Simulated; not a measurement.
# VSi15C16: the cost of one run

Method: DFT PBEsol, scalar-relativistic, plane waves, PAW.

4 further runs of the same task are left out: 4 set aside as unsound or not needed. Runs told in other sessions of the task aren't counted.

**1. Starting point**

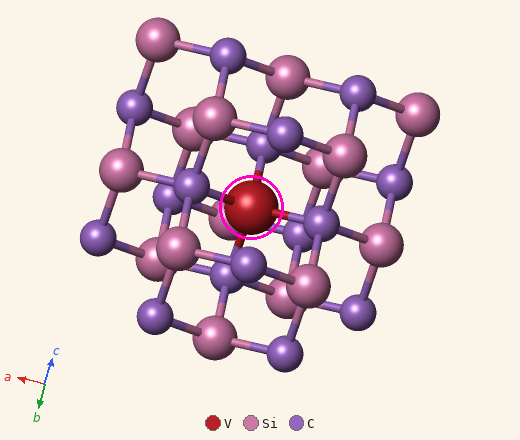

Start, viewed from a free direction; vanadium red, silicon pink, carbon purple. Each atom of the cell is drawn once, at one copy chosen for all pictures, so bonds across the cell's faces may be missing. Ringed: V1.

The coordinates of this cell stand in the input of its own run.

The host was relaxed before at PBEsol: a = 4.357 Å, b = 4.357 Å, c = 4.357 Å, α = 90.00°, β = 90.00°, γ = 90.00° (conventional cell), 10.337 Å³/atom.

Places, in fractions of the supercell: V in place of Si at (0.250, 0.750, 0.250). The start keeps the symmetry of the ideal site.

Earlier runs gave the host's free energy in this supercell, -13899.261 eV, the gap of its unit cell over the zone, 1.24 eV, and ε0 = 10.44.

**2. Charge 0, atoms relaxed**

File input.yaml:

```yaml
crystal:
  lattice:
    - [-4.3567947592, -4.3567947592, 4.3567947592]
    - [4.3567947592, -4.3567947592, -4.3567947592]
    - [4.3567947592, 4.3567947592, 4.3567947592]
  atoms:
    - { symbol: V, position: [0.25, 0.75, 0.25], spin: 2.0 }
    - { symbol: Si, position: [0.0, 0.75, 0.5] }
    - { symbol: Si, position: [0.5, 0.5, 0.25] }
    - { symbol: Si, position: [0.25, 0.5, 0.5] }
    - { symbol: Si, position: [0.0, 0.5, 0.75] }
    - { symbol: Si, position: [0.75, 0.75, 0.75] }
    - { symbol: Si, position: [0.5, 0.75, 0.0] }
    - { symbol: Si, position: [0.0, 0.0, 0.25] }
    - { symbol: Si, position: [0.75, 0.25, 0.25] }
    - { symbol: Si, position: [0.5, 0.25, 0.5] }
    - { symbol: Si, position: [0.25, 0.25, 0.75] }
    - { symbol: Si, position: [0.0, 0.25, 0.0] }
    - { symbol: Si, position: [0.75, 0.5, 0.0] }
    - { symbol: Si, position: [0.75, 0.0, 0.5] }
    - { symbol: Si, position: [0.5, 0.0, 0.75] }
    - { symbol: Si, position: [0.25, 0.0, 0.0] }
    - { symbol: C, position: [0.25, 0.5, 0.25] }
    - { symbol: C, position: [0.0, 0.5, 0.5] }
    - { symbol: C, position: [0.5, 0.25, 0.25] }
    - { symbol: C, position: [0.25, 0.25, 0.5] }
    - { symbol: C, position: [0.0, 0.25, 0.75] }
    - { symbol: C, position: [0.75, 0.5, 0.75] }
    - { symbol: C, position: [0.5, 0.5, 0.0] }
    - { symbol: C, position: [1.0, 0.75, 0.25] }
    - { symbol: C, position: [0.75, 0.0, 0.25] }
    - { symbol: C, position: [0.5, 0.0, 0.5] }
    - { symbol: C, position: [0.25, 0.0, 0.75] }
    - { symbol: C, position: [0.0, 0.0, 0.0] }
    - { symbol: C, position: [0.75, 0.25, 0.0] }
    - { symbol: C, position: [0.75, 0.75, 0.5] }
    - { symbol: C, position: [0.5, 0.75, 0.75] }
    - { symbol: C, position: [0.25, 0.75, 0.0] }
  host:
    lattice:
      - [0.0, 2.1783973796, 2.1783973796]
      - [2.1783973796, 0.0, 2.1783973796]
      - [2.1783973796, 2.1783973796, 0.0]
    atoms:
      - { symbol: Si, position: [0.25, 0.25, 0.25] }
      - { symbol: C, position: [0.0, 0.0, 0.0] }
basis:
  ecutwfc: 420
  xc_grid: 2
kpoints:
  mp_grid: { grid: [2, 2, 2], shift: [0.5, 0.5, 0.5] }
hamiltonian:
  xc: pbesol
scf:
  occupations: { method: gaussian, width: 0.02 }
  lower_state_search: "off"
output:
  forces: true
  stress: false
  eigenvalues: true
  populations: true
  charged_corrections:
    defect_position: [0.25, 0.75, 0.25]
    epsilon: [[10.4361, 0.0, 0.0], [0.0, 10.4361, 0.0], [0.0, 0.0, 10.4361]]
magnetization:
  spin_polarized: true
relax:
  adjacent_minimum: "off"
  f_tol: 0.03
  max_steps: 40
```

On the command line:

```sh
dft run input.yaml --threads 8 --pin off --max-ram 16384MiB --backend cpu --events-out ev --progress --plain --runs-dir out
```

What time and memory should one allow on 8 threads of Arm Neoverse N1, shared host?

About 24 s, with a peak of 0.99 GiB.
